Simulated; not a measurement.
# How the atoms sit in ZrIr

ZrIr, orthorhombic, space group Pmma (No. 51), with a = 4.655 Å, b = 3.036 Å and c = 4.922 Å. Cell and atoms were relaxed with PBEsol.

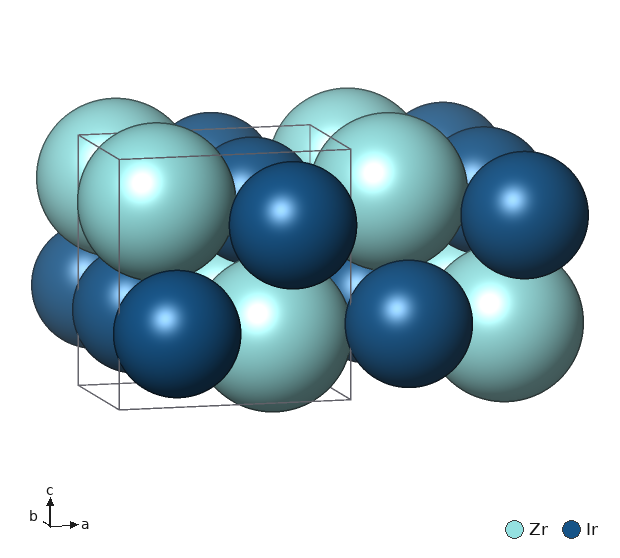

Balls are drawn so that nearest neighbours touch.

Around each Zr lie eight Ir and six Zr, 2.80–3.54 Å away. Each Ir has eight Zr neighbours, six at 2.80 Å and two at 2.98 Å, at the corners of a distorted cube.

The conventional cell holds 2 formula units in 69.6 Å³, which makes a density of 13.53 g/cm³.

Run time: 2.9 min on 4 threads of Arm Neoverse V2, shared host (cell relaxation, PBEsol, ZrIr, 8 atoms, k-mesh 8×8×8, cutoff 420 eV).
